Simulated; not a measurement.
# Al2Ru with a Al vacancy: unfolded bands, part 2 of 2

How much of the parent's band structure survives the defect in Al2Ru with a Al vacancy?

DFT, PBEsol, plane-wave PAW, default files, scalar-relativistic.

So far. Step 2 (The host crystal): The run ends at a pressure of -0.43 GPa, with forces up to 0.049 eV/Å.

## Step 4: Effective bands

The supercell folds the bands of 8 small cells together. Projecting each state on the small cell's wave vectors undoes that and gives the initial-state part of what angle-resolved photoemission maps, without matrix elements.

input.yaml

```yaml
crystal:
  lattice:
    - [-6.24168648, 0.0, 0.0]
    - [3.12084324, -6.24168648, 0.0]
    - [0.0, 3.12084324, 8.44361118]
  atoms:
    - { symbol: Ru, position: [0.7532348431, 0.5028310077, 0.0017648662] }
    - { symbol: Ru, position: [0.2495961646, 0.5028310077, 0.0017648662] }
    - { symbol: Ru, position: [0.5010324145, -0.001453024, 0.0017427815] }
    - { symbol: Ru, position: [0.5059658587, 0.5119317173, 0.521194226] }
    - { symbol: Ru, position: [-0.0024854386, -0.001453024, 0.0017427815] }
    - { symbol: Ru, position: [-0.0005372218, 0.4989255564, 0.4993943193] }
    - { symbol: Ru, position: [0.7483547303, -0.0032905395, 0.4914548433] }
    - { symbol: Ru, position: [0.2455371613, -0.0089256774, 0.4839398582] }
    - { symbol: Al, position: [0.8056825227, 0.6470670966, 0.3326946412] }
    - { symbol: Al, position: [0.3413845739, 0.6470670966, 0.3326946412] }
    - { symbol: Al, position: [0.5771438966, 0.1863303992, 0.3323693404] }
    - { symbol: Al, position: [0.5882803611, 0.6765607222, 0.8432099392] }
    - { symbol: Al, position: [0.1091865026, 0.1863303992, 0.3323693404] }
    - { symbol: Al, position: [0.083943876, 0.6678877519, 0.8461106666] }
    - { symbol: Al, position: [0.83619866, 0.1723973199, 0.8461846524] }
    - { symbol: Al, position: [0.3430731459, 0.1861462917, 0.8729471107] }
    - { symbol: Al, position: [0.9294760954, 0.8393257869, 0.6563083407] }
    - { symbol: Al, position: [0.4098496915, 0.8393257869, 0.6563083407] }
    - { symbol: Al, position: [0.6570262169, 0.3167832296, 0.6562919517] }
    - { symbol: Al, position: [0.6672893934, 0.8345787869, 0.159552642] }
    - { symbol: Al, position: [0.1597570127, 0.3167832296, 0.6562919517] }
    - { symbol: Al, position: [0.1628427044, 0.8256854087, 0.161148856] }
    - { symbol: Al, position: [0.9133662873, 0.3267325747, 0.1533168529] }
kpoints:
  mp_grid: { grid: [6, 6, 4] }
scf:
  occupations: { method: fermi_dirac, width: 0.05 }
  n_extra_bands: 24
hamiltonian:
  xc: pbesol
  pseudopotentials: { kind: paw }
output:
  forces: true
  stress: true
  dos:
    projected:
      site_lists:
        Ru: [0, 1, 2, 3, 4, 5, 6, 7]
        Al: [8, 9, 10, 11, 12, 13, 14, 15, 16, 17, 18, 19, 20, 21, 22]
    de: 0.05
    e_range: [-30, 12]
    method: { smearing: { sigma: 0.1, scheme: gaussian } }
  eigenstates:
    kpoints:
      - [0.0, 0.0, 0.0]
      - [-0.08333333, -0.04166667, 0.04166667]
      - [-0.16666667, -0.08333333, 0.08333333]
      - [-0.25, -0.125, 0.125]
      - [-0.33333333, -0.16666667, 0.16666667]
      - [-0.41666667, -0.20833333, 0.20833333]
      # [... 32 more points ...]
      - [0.28051, 0.359745, 0.0]
      - [0.136612, 0.431694, 0.0]
    e_range: [-9.0, 4.0]
    unfold: { supercell_matrix: [[0, -2, -2], [-2, 1, -1], [2, 1, 1]] }
```

Started as:

```console
$ dft run input.yaml --threads 4 --pin off --max-ram 12288MiB --backend cpu --events-out ev --progress --plain --runs-dir out
```

Numbers of over 12 decimals in the logs are rounded to 6 here.

What it wrote:

```text
[...]
Crystal: 23 atoms, lattice volume = 328.952 Å³
Basis set: ecut = 420 eV, 6453 PW (Γ), exchange–correlation on 90×96×128 points (8 copies of the dense FFT grid, shifted against one another)
Bands: 111, of which v1, the nominal top of the filled ones, is band 87 counted from 1 (86 counted from 0)
Symmetry: 2 space group operations
[...]
k-points: 47 of 144 (time reversal used)
[...]
SCF iter   1: F=—  HF=-54413.369113 eV  |F-HF|=—  |Δ(HF+E_count)|=         —  Δρ=4.38e-3  dr2=1.14e-1  ethr=1.77e-3  ⟨swp⟩=6.0  Hψ=20065  notcnv=0  defer=192
[...]
SCF iter   8: F=-54413.351556 eV  HF=-54413.351556 eV  |F-HF|=1.29e-8  |Δ(HF+E_count)|=   2.07e-8  Δρ=1.35e-6  dr2=1.93e-8  ethr=5.78e-11  ⟨swp⟩=12.3  Hψ=24294  notcnv=0
SCF 1 converged in 8 iterations: F = -54413.351556 eV  dr2 = 1.93e-8
[...]
NSCF: frozen V_eff on 40 k-points
SCF converged after 8 iterations
Free energy (F): -54413.351556 eV
[...]
Internal energy: -54413.286496 eV  (E = F + TS)
E sigma→0 (E₀):  -54413.319026 eV
Entropy (-TS):   -0.065060 eV (-2.829 meV/atom)
Fermi energy:    13.129765 eV
[...]
--- Forces (eV/Å), atoms counted from 1 ---
  atom   1  Ru     0.00395198    -0.00283969     0.00054804
  atom   2  Ru    -0.00395198    -0.00283969     0.00054804
  atom   3  Ru     0.00206107     0.00337500     0.00001911
  atom   4  Ru     0.00000000     0.00208626     0.00024880
  atom   5  Ru    -0.00206107     0.00337500     0.00001911
  atom   6  Ru     0.00000000    -0.00059374     0.00270622
  atom   7  Ru     0.00000000    -0.00515365     0.00479414
  atom   8  Ru     0.00000000     0.00354668    -0.00306090
  atom   9  Al     0.00131053    -0.00467792     0.00354434
  atom  10  Al    -0.00131053    -0.00467792     0.00354434
  atom  11  Al     0.00396196     0.00622992     0.00348457
  atom  12  Al     0.00000000    -0.00445229    -0.00609009
  atom  13  Al    -0.00396196     0.00622992     0.00348457
  atom  14  Al     0.00000000     0.00025321    -0.00181654
  atom  15  Al     0.00000000    -0.00026595     0.00100318
  atom  16  Al     0.00000000     0.00236231    -0.00013370
  atom  17  Al    -0.00119907    -0.00397242    -0.00197169
  atom  18  Al     0.00119907    -0.00397242    -0.00197169
  atom  19  Al    -0.00242765     0.00450878    -0.00242203
  atom  20  Al     0.00000000    -0.00148200     0.00110217
  atom  21  Al     0.00242765     0.00450878    -0.00242203
  atom  22  Al     0.00000000    -0.00305269    -0.00007514
  atom  23  Al     0.00000000     0.00150308    -0.00508332
  max |Σ_I F_I| component: 1.43e-6 eV/Å
--- Stress (GPa, compression-positive) ---
       -3.012105       0.000000       0.000000
        0.000000      -2.903780       0.039806
        0.000000       0.039806      -3.198083
  P = ⅓ Tr σ = -3.0380 GPa (-30.380 kbar)
--- Band table (eV; the first three rows and the last of 47) ---
  k-point 0: bands = [... 83 lower, 12.7904, 12.7961, 13.1073, 13.1767, 13.2557, 14.0645, 14.2174, 14.2366, ... 20 higher]
  k-point 1: bands = [... 83 lower, 12.6288, 12.7352, 12.8247, 13.4416, 13.4850, 14.0217, 14.1620, 14.2671, ... 20 higher]
  k-point 2: bands = [... 83 lower, 12.7778, 12.7997, 13.0704, 13.1639, 13.2485, 14.0119, 14.2024, 14.2472, ... 20 higher]
  k-point 46: bands = [... 83 lower, 12.4487, 12.6421, 12.8514, 13.1017, 13.8634, 14.0744, 14.2661, 14.4904, ... 20 higher]
```

Run time: 73 s. Hardware: 4 threads of Intel Xeon Platinum 8488C (Sapphire Rapids), shared host; peak memory 2.2 GiB.

This step gave:

```
pressure                                       : -3.038 GPa
zero of energy                                 : Fermi level
share of occupied states in no projected shell : 0.0098 of the occupied states in the window
DOS at the Fermi level                         : 8.049 states/eV/cell
```

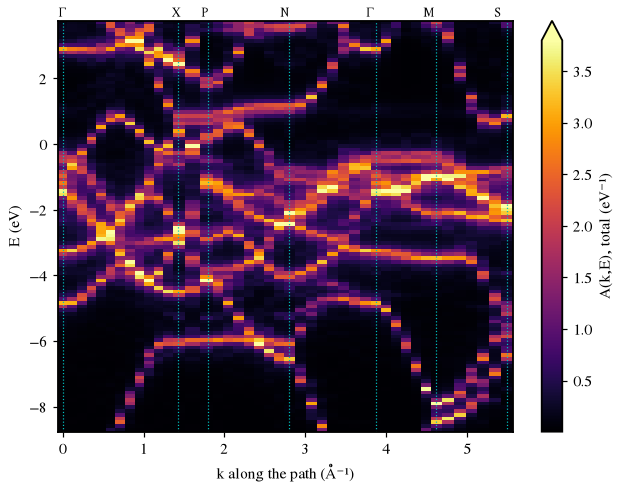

A(k,E), total over k along the path and E. Zero: Fermi level.

Peaks of A(k,E) at the labelled points: for each region the eleven nearest the zero at most, each over 6 % of that point's highest, less those above the energy where the solved bands run out; weight and spread sum the levels within three half widths or 0.3 eV, so near peaks share levels. Peaks of the spectral function, the first 40 of 62 rows:

```
point  weight on  E (eV)  A (1/eV)  weight near the peak  rms spread of levels (eV)
    Γ      total   -4.86     3.581                 0.892                          0
    Γ      total   -3.92      0.32                 0.106                       0.15
    Γ      total   -3.28      3.44                 0.965                      0.071
    Γ      total   -2.32     0.632                 0.228                      0.114
    Γ      total   -1.84     0.923                 0.208                      0.116
    Γ      total   -1.48     4.826                 1.751                      0.123
    Γ      total   -1.22     2.775                 2.043                       0.18
    Γ      total   -0.92     2.675                 1.263                      0.139
    Γ      total   -0.54     2.121                 0.922                        0.1
    Γ      total   -0.34     2.366                 0.922                        0.1
    Γ      total    2.88     3.394                 0.851                          0
    X      total   -2.56     4.451                 1.774                      0.093
    X      total   -2.12     0.625                 0.139                      0.116
    X      total   -1.82     0.304                 0.101                      0.131
    X      total    -1.5     0.283                 0.088                      0.178
    X      total    -1.1     0.411                 0.156                      0.172
    X      total    -0.6     1.895                 0.522                      0.076
    X      total    -0.3      1.94                 0.807                      0.148
    X      total    0.36     3.791                 0.898                      0.003
    X      total    0.66     2.312                 1.411                      0.219
    X      total    0.88     2.308                 0.981                      0.119
    X      total    2.42     4.039                 1.559                      0.108
    P      total   -2.62     1.327                  0.79                       0.15
    P      total   -2.08     0.416                 0.163                      0.122
    P      total   -1.86     0.561                 0.166                      0.114
    P      total   -1.16     3.408                 1.587                      0.119
    P      total    -0.5     1.248                 0.352                      0.066
    P      total    0.12     2.457                 0.938                      0.074
    P      total    0.26     2.417                 0.938                      0.074
    P      total    0.66     2.187                 0.952                      0.114
    P      total    0.88     2.296                 0.984                       0.12
    P      total     1.8     2.241                 0.869                      0.089
    P      total    1.96       1.9                 0.892                      0.104
    N      total   -3.02     0.457                  0.16                      0.145
    N      total   -2.44     3.961                 1.498                       0.15
    N      total   -2.12      4.08                 1.494                      0.118
    N      total   -1.82     1.971                 1.034                      0.128
    N      total   -1.52     0.765                  0.32                      0.188
    N      total    -1.1     1.967                 0.708                       0.11
    N      total   -0.78     1.789                 0.681                      0.123
```

The DOS has structure finer than the step of the table below, so its rows give means over 1 eV, whole bins alone (the curve runs from -12.0 to 4.47 eV). Peaks (eV: height): total -3.4: 17.6, -1.7: 33.5, -0.9: 23.4, 3.7: 16.7; Ru 4d -1.7: 25.2, -0.9: 18.5, 1.0: 8.56; Al 3p -4.0: 5.62, -1.7: 6.63, 0.1: 4.55, 3.8: 5.67; Al 3s -7.1: 1.92, -6.0: 3.34, 3.0: 2.29, 3.7: 4.18; Ru 5s -9.1: 0.725, -4.0: 0.593, -2.7: 0.745, 3.6: 2.31.

* holds the states left over by the projection beside any projected weight of its own. Table of DOS by E, zero at the Fermi level; means over each step; values in states/eV/cell:

```csv
E (eV),total,Ru 4d,Al 3p,Al 3s,Ru 5s,Ru 5p*
-11,4.6e-4,0,8.6e-6,2.3e-4,2.3e-4,0
-10,1.06,0.00487,0.200,0.463,0.384,0.00438
-9,2.61,0.0437,0.935,1.02,0.589,0.0234
-8,3.77,0.196,1.70,1.36,0.470,0.0490
-7,5.15,0.660,2.36,1.61,0.453,0.0690
-6,8.12,2.29,2.91,2.46,0.358,0.109
-5,8.41,3.30,3.03,1.69,0.309,0.0870
-4,11.9,5.95,4.56,0.821,0.460,0.116
-3,17.1,12.0,3.87,0.650,0.397,0.214
-2,27.7,21.2,5.10,0.663,0.318,0.422
-1,18.7,13.9,3.79,0.614,0.135,0.329
0,7.13,2.49,3.44,0.825,0.109,0.262
1,8.69,5.81,2.28,0.395,0.0691,0.130
2,5.42,2.31,2.11,0.751,0.111,0.140
3,8.85,2.35,3.26,2.08,0.689,0.465
```

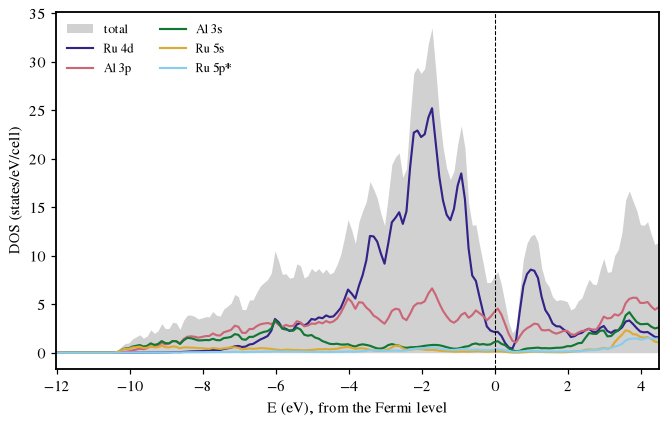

DOS, plotted against E.

This run's widths, added to any smearing of the DOS itself: Gaussian 0.15 eV, Lorentzian 0.05 eV plus 0.08 an eV of depth. The intensity by binding energy, zero at the Fermi level; values in % of the maximum within 13 eV:

| binding energy (eV) | 21.2 eV | 150 eV | 1486.7 eV | 5950 eV | 8047.8 eV |
| --- | --- | --- | --- | --- | --- |
| -1 | 1.06 | 1.29 | 1.09 | 1.20 | 1.26 |
| 0 | 8.70 | 17.3 | 9.40 | 11.7 | 13.0 |
| 1 | 74.2 | 72.4 | 74.1 | 73.4 | 72.8 |
| 2 | 96.0 | 94.9 | 96.0 | 96.3 | 96.6 |
| 3 | 50.4 | 55.4 | 51.0 | 53.6 | 55.4 |
| 4 | 27.6 | 41.8 | 28.9 | 34.3 | 37.8 |
| 5 | 16.2 | 32.2 | 18.3 | 26.0 | 30.6 |
| 6 | 11.9 | 31.5 | 14.7 | 25.1 | 31.3 |
| 7 | 4.76 | 20.6 | 7.02 | 15.8 | 21.3 |
| 8 | 2.30 | 14.9 | 4.22 | 12.2 | 17.2 |
| 9 | 1.23 | 10.2 | 2.83 | 10.0 | 14.8 |
| 10 | 0.632 | 4.87 | 1.52 | 5.78 | 8.66 |
| 11 | 0.299 | 1.39 | 0.509 | 1.48 | 2.12 |
| 12 | - | 0.702 | 0.289 | 0.685 | 0.946 |

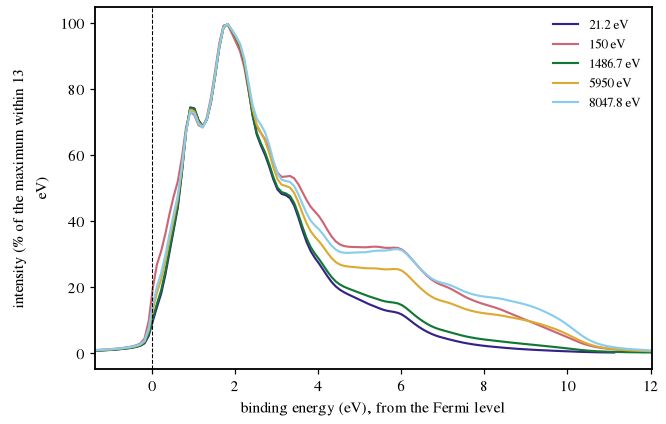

Intensity, plotted against binding energy.

Maxima picked by a test of local sharpness, so broad peaks and shoulders can be missing; peaks within 0.45 eV of a curve's cut are left out. Valence peaks, by row:

| photon energy (eV) | binding energy (eV) | height (% of the maximum within 13 eV) | main shell | its share (%) |
| --- | --- | --- | --- | --- |
| 21.2 | 1.8 | 100 | Ru 4d | 99.14 |
| 21.2 | 0.95 | 75.25 | Ru 4d | 99.18 |
| 150 | 1.8 | 100 | Ru 4d | 75.74 |
| 150 | 0.95 | 73.66 | Ru 4d | 77.42 |
| 1487 | 1.8 | 100 | Ru 4d | 97.62 |
| 1487 | 0.95 | 75.12 | Ru 4d | 97.83 |
| 5950 | 1.8 | 100 | Ru 4d | 92.25 |
| 5950 | 0.95 | 74.4 | Ru 4d | 93.35 |
| 8048 | 5.9 | 31.61 | Al 3s | 51.64 |
| 8048 | 1.8 | 100 | Ru 4d | 88.77 |
| 8048 | 0.95 | 73.84 | Ru 4d | 90.51 |

The intensity has structure finer than the step of the table below, so its rows give means over 1 eV, whole bins alone (the curve runs from -12.0 to 1.38 eV). Peaks (eV: height): Ru L-beta2 -1.9: 100.0; Al K-beta -1.8: 99.9; Al K-beta, E along x -1.7: 105; Al K-beta, E along y -1.7: 105; Al K-beta, E along z -4.1: 79.3, -2.0: 92.8, -0.5: 101.

Shapes are the site's partial DOS without matrix elements, which overweights lines from ligand s bands. Table of intensity by emission energy less the core level's binding energy, zero at the Fermi level; means over each step; values in % of the unpolarised maximum:

```csv
emission energy less the core level's binding energy (eV),Ru L-beta2,Al K-beta,"Al K-beta, E along x","Al K-beta, E along y","Al K-beta, E along z","Al L2,3"
-11,3.11,3.78,3.76,3.78,3.79,5.51
-10,4.22,9.01,9.06,9.10,8.87,20.7
-9,6.08,20.1,20.3,20.5,19.4,40.9
-8,9.36,33.1,34.0,34.4,30.8,55.2
-7,15.1,45.6,45.5,45.7,45.5,69.2
-6,24.2,55.8,49.4,49.9,68.1,94.1
-5,36.8,63.8,56.5,56.9,78.0,71.9
-4,56.1,82.2,84.7,85.4,76.5,40.1
-3,81.3,82.2,86.3,86.0,74.3,31.0
-2,98.1,94.4,97.4,96.2,89.4,30.7
-1,81.5,80.1,76.7,75.9,87.0,29.0
0,44.9,43.1,32.6,33.7,57.9,21.3
```

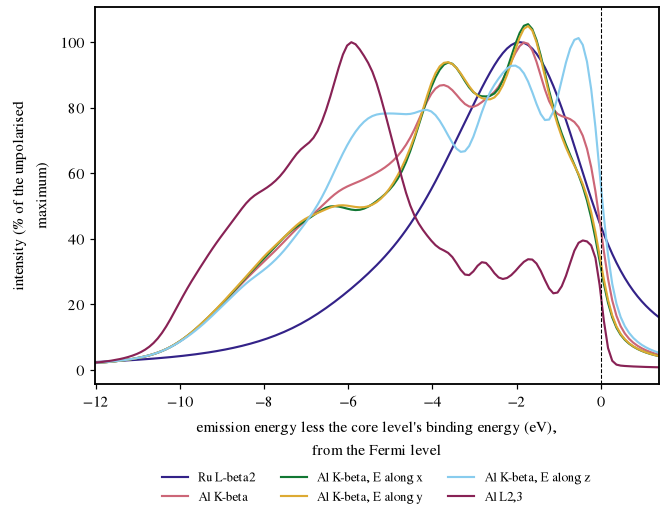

Intensity against emission energy less the core level's binding energy.

Recipe: projected DOS times atomic cross section and asymmetry factor (linear light, 0° from the polarisation), occupied states only, Fermi edge at 300 K, a Lorentzian width of 0.05 eV growing by 0.08 eV per eV of binding energy, and a resolution of 0.15 eV. Curves are cut 10 eV under the photon energy, above any shell that the free atom's threshold puts out of reach, or at the lower edge of the window: 11.2 eV at 21.2 eV, 12.1 eV at 150 eV, 12.1 eV at 1486.7 eV, 12.1 eV at 5950 eV and 12.1 eV at 8047.8 eV. A star in tables and legends marks shells that hold the states left over by the projection (1.0 % of the filled ones), a stand-in for orbitals that the files don't project on. Matrix elements of the solid and inelastic losses aren't modelled, nor non-dipole terms, which matter above 3 keV.

How the area divides among the shells (%):

```
shell  21.2 eV  150 eV  1486.7 eV  5950 eV  8047.8 eV
Al 3s      2.1    17.9        6.3     17.3       21.4
Al 3p      0.6    26.1        1.2      0.6        0.6
Ru 5s      0.1     1.9        1.5      9.7       14.7
Ru 4d     97.0    54.0       90.9     71.9       62.7
```

States with weight above 0.08 nearest the zero at Γ of the zone, within the window kept, -8.8 to 3.8 eV (levels that the program groups as degenerate share a row):

```
E (eV)  weight, total
 -1.51           0.31
 -1.47           0.60
 -1.46           0.28
 -1.21           0.49
 -1.06           0.08
 -1.01           0.14
 -0.95           0.09
 -0.90           0.42
 -0.54           0.41
 -0.34           0.49
```

The largest force component on a free atom is 0.006 eV/Å, so the atoms are at rest for these settings too. At the Fermi level the DOS is 8.05 states/eV a cell, and on the broadened curves Al 3p holds 53 % of the total there.

## Step 5: What came out

```
least gap of the main run, on its meshes and path                                                       : under 0.05 eV or none
weight of the stored levels near the edges (6 eV each way at most) held by levels of under half a state : 72 %, in 33.8 levels a point
strongest listed peak within 13 eV of the zero, at 1486.7 eV                                            : 1.8 eV binding, mostly Ru 4d
strongest listed peak within 13 eV of the zero, at 21.2 eV                                              : 1.8 eV binding, mostly Ru 4d
Ru 4d centre of the filled part                                                                         : -2.49 eV (7.7 states an atom)
```

What this shows: In Al2Ru with a Al vacancy, 9 % of the unfolded weight of the stored levels near the edges (6 eV each way at most) lies in levels of weight 0.8 or more, which follow one band of the small cell, and 72 % in levels under 0.5 (counting the strongest levels, 40 or so a point); close or degenerate levels can share a band's weight without a visible splitting, and the cell has no clear gap on its mesh. At 21.2 eV the valence spectrum has its highest listed peaks within 10.8 eV at 0.9 eV (Ru 4d) and 1.8 eV (Ru 4d). At 1486.7 eV the valence spectrum has its highest listed peaks within 11.7 eV at 0.9 eV (Ru 4d) and 1.8 eV (Ru 4d). The shell named is the one with most of the intensity, cross sections included, not always the one with most states there. In the main run, from 1486.7 eV towards hard X-rays the Al 3s share grows by 15 points, as its cross section falls more slowly with photon energy than those of the shells it gains on. The structure comes from a computed Materials Project entry, not from a measurement. Point labels of the unfolded spectra are those of the small cell's ideal zone; band tables of other cells use their own zones, and a strained cell shifts the points a little. One cell of 23 atoms and one direction of each star were sampled; over many such cells the split levels would merge into broadened bands.

[Logs are printed without paths, hosts, clocks, repeated set-up lines and the standing remarks that a program may print on its own settings, such as how far it seeks lower states.]

[Hosts, paths, dates, database ids (printed as entryN), source tags and the programs' standing remarks are cut or masked in the printed files.]

[Maps of the electrostatic potential energy from the program leave out the sawtooth potential of an applied field or a dipole correction, so their vacuum need not be flat; work functions include it.]
